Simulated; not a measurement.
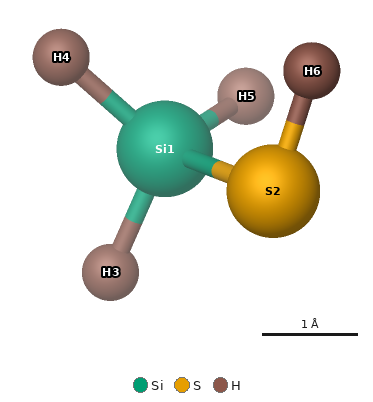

Figure 1. The structure as given in the input (ball-and-stick view, seen at a tilt; atoms are numbered from 1 in the order of the input). Bond lengths as drawn: H–S 1.34 Å, H–Si 1.48 Å and S–Si 2.14 Å.

**SiH4S: single-point calculation**

The run: single-point calculation of SiH4S. Method and program: RKS BLYP-D4/def2-TZVPP.

The geometry comes from this level: PBE0-D4/def2-TZVP.

## The input
```yaml
crystal:
  periodic: [false, false, false]
  atoms:
    - {symbol: Si, position_ang: [-1.056749, -0.887323, 0.331287]}
    - {symbol: S, position_ang: [0.691501, -0.545906, 1.512055]}
    - {symbol: H, position_ang: [-0.570948, -1.607381, -0.870021]}
    - {symbol: H, position_ang: [-2.050300, -1.721075, 1.054275]}
    - {symbol: H, position_ang: [-1.703734, 0.387843, -0.069356]}
    - {symbol: H, position_ang: [0.035999, 0.088478, 2.498773]}
basis:
  gaussian: {orbitals: def2-TZVPP}
hamiltonian: {xc: {name: BLYP}, dispersion: d4}
```

Launched with:
```bash
dft run in.yaml --threads 4 --pin off --events-out ev --progress --plain --max-ram 9574MiB
```

## What the program printed
```
Functional definition: BLYP
  name "BLYP"
  cite "Becke, Phys. Rev. A 38, 3098 (1988) doi:10.1103/PhysRevA.38.3098"
  cite "Lee, Yang & Parr, Phys. Rev. B 37, 785 (1988) doi:10.1103/PhysRevB.37.785"
  parameter beta = 0.0042
  parameter a = 0.04918
  parameter b = 0.132
  parameter c = 0.2533
  parameter d = 0.349
  exchange = b88_x(beta = beta)
  correlation = lyp_c(a = a, b = b, c = c, d = d)
808 factors; their error is unknown
mean field evaluation 1: about -18777.5447 eV, gradient 2.1e1 eV
mean field evaluation 2: about -18777.9986 eV, gradient 2.0e1 eV
mean field evaluation 4: about -18778.9766 eV, gradient 9.6e-1 eV
mean field evaluation 8: about -18778.9598 eV, gradient 1.6e-2 eV
mean field -18778.95977353 eV, -690.1140428412 hartree, gradient 8.4e-5 eV, S^2 0.000000; 0 other end points of the search recorded, 0 dependent functions left out
reference -18778.96007481 eV, -690.1140539130 hartree; 17, 17 occupied and 123, 123 virtual orbitals, 808 factors
Total energy: -18779.17583700 eV, -690.1219830273 hartree
```

## Results in brief

| quantity | value |
| --- | --- |
| outcome | converged |
| total energy | −18779.1758 eV |
| mean-field energy | −18778.9601 eV |
| dispersion energy | −0.2158 eV |
| SCF solution under orbital rotations | stable |
| hardware | 4 threads of Oxide Virtual Turin-like, 27 GiB of memory available, shared host |
| wall time | 0.96 s (CPU time 2.7 s) |
| peak memory | 0.46 GiB |
